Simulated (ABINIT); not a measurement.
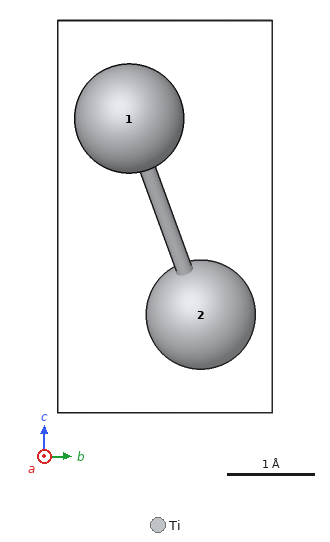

**Figure 1.** The structure (ball-and-stick view of the cell of the calculation, along the a axis; atoms are numbered from 1 in the order of the input). An atom can appear more than once, as a periodic image. Near neighbours in the periodic cell (some may lie outside the picture): Ti has 12 Ti at 2.79 to 2.85 Å.

Run report: Ti, elastic calculation (part 1 of 3)

- system: Ti (P6₃/mmc, 2 atoms in the cell)
- method: Kohn-Sham DFT of a periodic cell, LDA, HGH LDA, no spin polarisation (ABINIT 10.8.3)

The structure derives from an entry of the Crystallography Open Database.

### Output
```
.Version 10.8.3 of ABINIT
 DATASET    1 : space group P6_3/m m c (#194); Bravais hP (primitive hexag.)
================================================================================
 Values of the parameters that define the memory need for DATASET  1.
     intxc =       0    ionmov =       0      iscf =       7    lmnmax =       6
     lnmax =       6     mgfft =      48  mpssoang =       3    mqgrid =    3001
     natom =       2  nloc_mem =       1    nspden =       1   nspinor =       1
    nsppol =       1      nsym =      24    n1xccc =       0    ntypat =       1
    occopt =       4   xclevel =       1
       mpw =        2419          nfft =       43200          nkpt =         150
================================================================================
================================================================================

 DATASET    2 : space group P6_3/m m c (#194); Bravais hP (primitive hexag.)
================================================================================
 Values of the parameters that define the memory need for DATASET  2 (RF).
     intxc =       0      iscf =       7    lmnmax =       6     lnmax =       6
     mgfft =      48  mpssoang =       3    mqgrid =    3001     natom =       2
  nloc_mem =       1    nspden =       1   nspinor =       1    nsppol =       1
      nsym =      24    n1xccc =       0    ntypat =       1    occopt =       4
   xclevel =       1
      nfft =       43200          nkpt =        1028
================================================================================
================================================================================

--------------------------------------------------------------------------------
------------- Echo of variables that govern the present computation ------------
--------------------------------------------------------------------------------
 -outvars: echo values of preprocessed input variables --------
            acell      1.0000000000E+00  1.0000000000E+00  1.0000000000E+00 Bohr
              amu      4.78800000E+01
          chkprim           0
      chksymtnons           0
             ecut      3.80000000E+01 Hartree
           ecutsm      5.00000000E-01 Hartree
           getwfk1          0
           getwfk2          1
                       outvar_i_n : Printing only first  50 k-points.
              ixc           7
           jdtset        1    2
                       outvar_i_n : Printing only first  50 k-points.
           kptopt1          1
           kptopt2          2
         kptrlatt       16    0    0      0   16    0      0    0    8
          kptrlen      6.81703362E+01
            natom           2
            nband1         12
            nband2         12
           nbdbuf1          4
           nbdbuf2          2
           ndtset           2
            ngfft          30      30      48
             nkpt1        150
             nkpt2       1028
            nline1          6
            nline2          4
             nqpt1          0
             nqpt2          1
            nstep          80
             nsym          24
           ntypat           1
                       prtocc : prtvol=0, do not print more k-points.
                       prtocc : prtvol=0, do not print more k-points.
           occopt           4
        optdriver1          0
        optdriver2          1
           prtden           0
        prtebands           0
           prteig           0
            prtwf1          1
            prtwf2          0
           rfphon1          0
           rfphon2          1
           rfstrs1          0
           rfstrs2          3
            rprim      5.3856800544E+00  0.0000000000E+00  0.0000000000E+00
                      -2.6928400366E+00  4.6641357548E+00  0.0000000000E+00
                       0.0000000000E+00  0.0000000000E+00  8.5212920305E+00
          spgroup         194
           tolsym      1.00000000E-06
           tolvrs1     1.00000000E-15
           tolvrs2     1.00000000E-10
           tolwfr1     1.00000000E-14
           tolwfr2     0.00000000E+00
           tsmear      4.99790782E-03 Hartree
            typat      1  1
                       outvars : Printing only first  50 k-points.
           xangst      1.4249895724E+00  8.2271811611E-01  3.3819551602E+00
                      -3.3161770417E-09  1.6454362322E+00  1.1273183867E+00
            xcart      2.6928400241E+00  1.5547119183E+00  6.3909690229E+00
                      -6.2666663937E-09  3.1094238365E+00  2.1303230076E+00
             xred      6.6666666667E-01  3.3333333333E-01  7.5000000000E-01
                       3.3333333333E-01  6.6666666667E-01  2.5000000000E-01
            znucl       22.00000

================================================================================

 chkinp: Checking input parameters for consistency, jdtset=   1.

 chkinp: Checking input parameters for consistency, jdtset=   2.

================================================================================
== DATASET  1 ==================================================================

--- !DatasetInfo
iteration_state: {dtset: 1, }
dimensions: {natom: 2, nkpt: 150, mband: 12, nsppol: 1, nspinor: 1, nspden: 1, mpw: 2419, }
cutoff_energies: {ecut:  38.0, pawecutdg:  -1.0, }
electrons: {nelect:   8.00000000E+00, charge:   0.00000000E+00, occopt:   4.00000000E+00, tsmear:   4.99790782E-03, }
meta: {optdriver: 0, ionmov: 0, optcell: 0, iscf: 7, paral_kgb: 0, }
...

 Exchange-correlation functional for the present dataset will be:
  LDA: Perdew-Wang 92 LSD fit to Ceperley-Alder data - ixc=7
  J.P.Perdew and Y.Wang, PRB 45, 13244 (1992)

 Real(R)+Recip(G) space primitive vectors, cartesian coordinates (Bohr,Bohr^-1):
 R(1)=  5.3856801  0.0000000  0.0000000  G(1)=  0.1856776  0.1072010  0.0000000
 R(2)= -2.6928400  4.6641358  0.0000000  G(2)=  0.0000000  0.2144020  0.0000000
 R(3)=  0.0000000  0.0000000  8.5212920  G(3)=  0.0000000  0.0000000  0.1173531
 Unit cell volume ucvol=  2.1405096E+02 bohr^3
 Angles (23,13,12)=  9.00000000E+01  9.00000000E+01  1.20000000E+02 degrees

 getcut: wavevector=  0.0000  0.0000  0.0000  ngfft=  30  30  48
         ecut(hartree)=     38.000   => boxcut(ratio)=   2.00884

--- Pseudopotential description ------------------------------------------------
- pspini: atom type   1  psp file is ./Ti.hgh
  22.00000   4.00000     10605                znucl, zion, pspdat
    3    1    2    0      2001   0.00000      pspcod,pspxc,lmax,lloc,mmax,r2well

 pspatm : COMMENT -
  the projectors are not normalized,
  so that the KB energies are not consistent with
  definition in PRB44, 8503 (1991).
  However, this does not influence the results obtained hereafter.

   2.08461009E+02                                ecore*ucvol(ha*bohr**3)
--------------------------------------------------------------------------------

================================================================================

--- !BeginCycle
iteration_state: {dtset: 1, }
solver: {iscf: 7, nstep: 80, nline: 6, wfoptalg: 0, }
tolerances: {tolwfr: 1.00E-14, tolvrs: 1.00E-15, }
...

     iter   Etot(hartree)      deltaE(h)  residm     vres2
 ETOT  1  -7.0315822427494    -7.032E+00 1.218E-02 2.367E+02
 ETOT  2  -7.1047615089827    -7.318E-02 1.008E-05 1.737E+01
 ETOT  3  -7.1105126806975    -5.751E-03 1.269E-04 5.476E-02
 ETOT  4  -7.1105252855905    -1.260E-05 3.022E-07 8.142E-04
 ETOT  5  -7.1105255483097    -2.627E-07 9.141E-09 1.511E-05
 ETOT  6  -7.1105255537756    -5.466E-09 2.834E-10 1.776E-07
 ETOT  7  -7.1105255538287    -5.317E-11 1.422E-12 2.110E-10
 ETOT  8  -7.1105255538289    -1.270E-13 9.973E-15 3.820E-12
 ETOT  9  -7.1105255538287     1.386E-13 9.864E-15 6.703E-14
 ETOT 10  -7.1105255538288    -3.730E-14 9.979E-15 3.301E-16

 At SCF step   10  max residual=  9.98E-15 < tolwfr=  1.00E-14 AND vres2   =  3.30E-16 < tolvrs=  1.00E-15 =>converged.

 Cartesian components of stress tensor (hartree/bohr^3)
  sigma(1 1)=  2.26685466E-06  sigma(3 2)=  0.00000000E+00
  sigma(2 2)=  2.26683313E-06  sigma(3 1)=  0.00000000E+00
  sigma(3 3)= -1.22312741E-05  sigma(2 1)=  9.17410128E-12

--- !ResultsGS
iteration_state: {dtset: 1, }
comment   : Summary of ground state results
lattice_vectors:
- [  5.3856801,   0.0000000,   0.0000000, ]
- [ -2.6928400,   4.6641358,   0.0000000, ]
- [  0.0000000,   0.0000000,   8.5212920, ]
lattice_lengths: [   5.38568,    5.38568,    8.52129, ]
lattice_angles: [ 90.000,  90.000, 120.000, ] # degrees, (23, 13, 12)
lattice_volume:   2.1405096E+02
convergence: {deltae: -3.730E-14, res2:  3.301E-16, residm:  9.979E-15, diffor: null, }
etotal    :  -7.11052555E+00
entropy   :   0.00000000E+00
fermie    :   2.04344059E-01
cartesian_stress_tensor: # hartree/bohr^3
- [  2.26685466E-06,   9.17410128E-12,   0.00000000E+00, ]
- [  9.17410128E-12,   2.26683313E-06,   0.00000000E+00, ]
- [  0.00000000E+00,   0.00000000E+00,  -1.22312741E-05, ]
pressure_GPa:   7.5490E-02
xred      :
- [  6.6667E-01,   3.3333E-01,   7.5000E-01, Ti]
- [  3.3333E-01,   6.6667E-01,   2.5000E-01, Ti]
cartesian_forces: # hartree/bohr
- [  0.00000000E+00,  -1.84738720E-27,  -0.00000000E+00, ]
- [  0.00000000E+00,   1.84738720E-27,  -0.00000000E+00, ]
force_length_stats: {min:   1.84738720E-27, max:   1.84738720E-27, mean:   1.84738720E-27, }
...

 Integrated electronic density in atomic spheres:
 ------------------------------------------------
 Atom  Sphere_radius  Integrated_density
    1        2.00000          1.84302333
    2        2.00000          1.84302333
================================================================================

 ----iterations are completed or convergence reached----

 Mean square residual over all n,k,spin=   58.465E-16; max=  99.794E-16
 reduced coordinates (array xred) for    2 atoms
       0.666666666667      0.333333333333      0.750000000000
       0.333333333333      0.666666666667      0.250000000000
 rms dE/dt=  1.1193E-26; max dE/dt=  2.5849E-26; dE/dt below (all hartree)
    1      -0.000000000000      0.000000000000      0.000000000000
    2      -0.000000000000      0.000000000000      0.000000000000

 cartesian coordinates (angstrom) at end:
    1      1.42498957237684     0.82271811610787     3.38195516019811
    2     -0.00000000331618     1.64543623221573     1.12731838673270

 cartesian forces (hartree/bohr) at end:
    1      0.00000000000000    -0.00000000000000    -0.00000000000000
    2      0.00000000000000     0.00000000000000    -0.00000000000000
 frms,max,avg= 1.0665895E-27 1.8473872E-27   0.000E+00  0.000E+00  0.000E+00 h/b

 cartesian forces (eV/Angstrom) at end:
    1      0.00000000000000    -0.00000000000000    -0.00000000000000
    2      0.00000000000000     0.00000000000000    -0.00000000000000
 frms,max,avg= 5.4846237E-26 9.4996470E-26   0.000E+00  0.000E+00  0.000E+00 e/A
 length scales=  1.000000000000  1.000000000000  1.000000000000 bohr
              =  0.529177210544  0.529177210544  0.529177210544 angstroms
 Fermi (or HOMO) energy (hartree) =   0.20434   Average Vxc (hartree)=  -0.37491
 Eigenvalues (hartree) for nkpt= 150  k points:
 kpt#   1, nband= 12, wtk=  0.00049, kpt=  0.0000  0.0000  0.0000 (reduced coord)
  -0.03397    0.09763    0.23275    0.23275    0.23569    0.23960    0.25343    0.25343
   0.27295    0.27295    0.34012    0.34012
      occupation numbers for kpt#   1
   2.00000    2.00000    0.00000    0.00000    0.00000    0.00000    0.00000    0.00000
   0.00000    0.00000    0.00000    0.00000
 prteigrs : prtvol=0 or 1, do not print more k-points.

--- !EnergyTerms
iteration_state     : {dtset: 1, }
comment             : Components of total free energy in Hartree
kinetic             :  1.19424140525383E+01
hartree             :  1.96658056487773E-01
xc                  : -2.45955991555370E+00
Ewald energy        : -9.73154683275934E+00
psp_core            :  9.73884948219796E-01
local_psp           : -1.66465088308919E+00
non_local_psp       : -6.36766495449574E+00
internal            : -7.11046552865210E+00
'-kT*entropy'       : -6.00251766658561E-05
total_energy        : -7.11052555382877E+00
total_energy_eV     : -1.93487257257153E+02
band_energy         :  1.09449521675077E+00
...

 Cartesian components of stress tensor (hartree/bohr^3)
  sigma(1 1)=  2.26685466E-06  sigma(3 2)=  0.00000000E+00
  sigma(2 2)=  2.26683313E-06  sigma(3 1)=  0.00000000E+00
  sigma(3 3)= -1.22312741E-05  sigma(2 1)=  9.17410128E-12

-Cartesian components of stress tensor (GPa)         [Pressure=  7.5490E-02 GPa]
- sigma(1 1)=  6.66931668E-02  sigma(3 2)=  0.00000000E+00
- sigma(2 2)=  6.66925331E-02  sigma(3 1)=  0.00000000E+00
- sigma(3 3)= -3.59856509E-01  sigma(2 1)=  2.69911378E-07

================================================================================
== DATASET  2 ==================================================================

--- !DatasetInfo
iteration_state: {dtset: 2, }
dimensions: {natom: 2, nkpt: 1028, mband: 12, nsppol: 1, nspinor: 1, nspden: 1, mpw: 2419, }
cutoff_energies: {ecut:  38.0, pawecutdg:  -1.0, }
electrons: {nelect:   8.00000000E+00, charge:   0.00000000E+00, occopt:   4.00000000E+00, tsmear:   4.99790782E-03, }
meta: {optdriver: 1, rfphon: 1, rfstrs: 3, }
...

 mkfilename : getwfk/=0, take file _WFK from output of DATASET   1.

 Exchange-correlation functional for the present dataset will be:
  LDA: Perdew-Wang 92 LSD fit to Ceperley-Alder data - ixc=7
  J.P.Perdew and Y.Wang, PRB 45, 13244 (1992)

 Real(R)+Recip(G) space primitive vectors, cartesian coordinates (Bohr,Bohr^-1):
 R(1)=  5.3856801  0.0000000  0.0000000  G(1)=  0.1856776  0.1072010  0.0000000
 R(2)= -2.6928400  4.6641358  0.0000000  G(2)=  0.0000000  0.2144020  0.0000000
 R(3)=  0.0000000  0.0000000  8.5212920  G(3)=  0.0000000  0.0000000  0.1173531
 Unit cell volume ucvol=  2.1405096E+02 bohr^3
 Angles (23,13,12)=  9.00000000E+01  9.00000000E+01  1.20000000E+02 degrees
 setup1 : take into account q-point for computing boxcut.

 getcut: wavevector=  0.0000  0.0000  0.0000  ngfft=  30  30  48
         ecut(hartree)=     38.000   => boxcut(ratio)=   2.00884
--------------------------------------------------------------------------------

 symkchk : k-point set has full space-group symmetry.

 ==>  initialize data related to q vector <==

 The list of irreducible perturbations for this q vector is:
    1)    idir= 1    ipert=   1
    2)    idir= 3    ipert=   1
    3)    idir= 1    ipert=   5
    4)    idir= 2    ipert=   5
    5)    idir= 3    ipert=   5
    6)    idir= 1    ipert=   6
    7)    idir= 2    ipert=   6
    8)    idir= 3    ipert=   6

================================================================================

 The perturbation idir=   2  ipert=   1 is
 symmetric of a previously calculated perturbation.
 So, its SCF calculation is not needed.

 The perturbation idir=   1  ipert=   2 is
 symmetric of a previously calculated perturbation.
 So, its SCF calculation is not needed.

 The perturbation idir=   2  ipert=   2 is
 symmetric of a previously calculated perturbation.
 So, its SCF calculation is not needed.

 The perturbation idir=   3  ipert=   2 is
 symmetric of a previously calculated perturbation.
 So, its SCF calculation is not needed.

--------------------------------------------------------------------------------
 Perturbation wavevector (in red.coord.)   0.000000  0.000000  0.000000
 Perturbation : displacement of atom   1   along direction   1
 Found     2 symmetries that leave the perturbation invariant.
 symkpt : the number of k-points, thanks to the symmetries,
 is reduced to   650 .

--------------------------------------------------------------------------------

--------------------------------------------------------------------------------

 dfpt_looppert : total number of electrons, from k and k+q
  fully or partially occupied states are    8.000000E+00 and    8.000000E+00.
 Initialisation of the first-order wave-functions :
  ireadwf=   0

--- !BeginCycle
iteration_state: {dtset: 2, }
solver: {iscf: 7, nstep: 80, nline: 4, wfoptalg: 0, }
tolerances: {tolvrs: 1.00E-10, }
...
```
